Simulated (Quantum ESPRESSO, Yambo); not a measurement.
Related calculations, starting from TiS3 (P2_1/m).

The database entry behind the starting cell differs from later determinations by our own check (axes up to 0.6 % short), so it need not match the best structure at ambient conditions.

It takes space group P2_1/m (No. 11, monoclinic). Conventional cell: a = 4.948 Å, b = 3.379 Å, c = 8.748 Å, α = 90.00°, β = 97.62°, γ = 90.00°. Nearest to Ti lie 8 S at 2.44 to 2.63 Å. Nearest to S lie 1 S at 2.04 Å and 2 Ti at 2.45 Å. Nearest to S lie 4 Ti at 2.44 to 2.63 Å. Nearest to S lie 1 S at 2.04 Å and 2 Ti at 2.46 Å. Farther neighbours and most contacts between anions are not listed.

```
Ti S
1.0
     4.94760    0.00000    0.00000
     0.00000    3.37870    0.00000
    -1.15954    0.00000    8.67071
Ti S
2 6
Direct
  0.28510 0.25000 0.15152
  0.71490 0.75000 0.84848
  0.46858 0.25000 0.68044
  0.53142 0.75000 0.31956
  0.76208 0.25000 0.05103
  0.23792 0.75000 0.94897
  0.88081 0.25000 0.67917
  0.11919 0.75000 0.32083
```

Geometry: measured (diffraction); atoms relaxed with LDA. The runs that relaxed it are not among those shown.

G0W0 on LDA (4×4×2 mesh, Godby-Needs plasmon pole) with the screening cutoff raised and the other setting held. Program: Yambo 5.3.0.

```tsv
run	1000 × cutoff^(−3/2) (eV^(−3/2))	G0W0 gap (eV)
101 bands, screening to 149.7 eV	0.546	1.063
101 bands, screening to 122.5 eV	0.7376	1.038
101 bands, screening to 95.2 eV	1.077	1.028
101 bands, screening to 27.2 eV	7.049	1.043
```

Question: Fit the values against 1000 × cutoff^(−3/2) by a straight line and predict the withheld run, 101 bands, screening to 47.6 eV (1000 × cutoff^(−3/2) = 3.045). How good is the prediction?

Least squares: the means are x = 2.352 and y = 1.043 eV; Σ(x − x̄)(y − ȳ) = -0.007278 and Σ(x − x̄)² = 29.56, so the slope is -0.0002462.

G0W0: 1.043 −0.00025 x eV, with an r.m.s. residual of 0.013 eV. It predicts 1.043 eV; the run gave 0.966 eV, a miss of −0.077 eV, 80 % of the range of the series. The form is too simple for this series: the cheapest rung is not yet where the law holds.

With all rows in place the slope between neighbours lies between -0.1322 and +0.01922, so the series is no line and its intercept is not to be trusted.

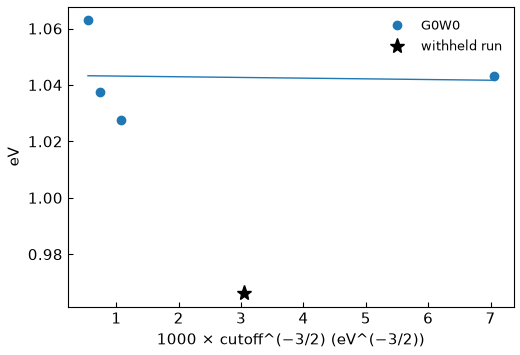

The fit and the withheld run.

Bands and cutoff are coupled, so one setting never gives the basis limit.

Limits: not at the basis limit; coarse k mesh.

Measured cost of this study's runs, whether or not they are used above (LDA, TiS3, 8 atoms, cutoff 76 Ry), on shared hosts:

| program | run | k-mesh | bands | hardware | wall time |
| --- | --- | --- | --- | --- | --- |
| Quantum ESPRESSO's pw.x | SCF | 4×6×4 | – | 4 MPI ranks of Arm Neoverse V2 | 2.6 min |
| Quantum ESPRESSO's pw.x | states at fixed density | 4×4×2 | 311 | 4 MPI ranks of Arm Neoverse V2 | 3.8 min |

Each time is that of one step. Some steps read the files of earlier runs, which need not all be listed here.

[Paths, hosts, dates, memory and timing lines, banners, echoed tables and standing remarks are left out of the program output.]

[Logs are printed without paths, hosts, clocks, repeated set-up lines and the standing remarks that a program may print on its own settings, such as how far it seeks lower states.]

[Runs of the session that timed out or met a known fault of the program may be left out.]

[Hosts, paths, dates, database ids (printed as entryN), source tags and the programs' standing remarks are cut or masked in the printed files.]

[This study's Quantum ESPRESSO runs used version 7.5.]
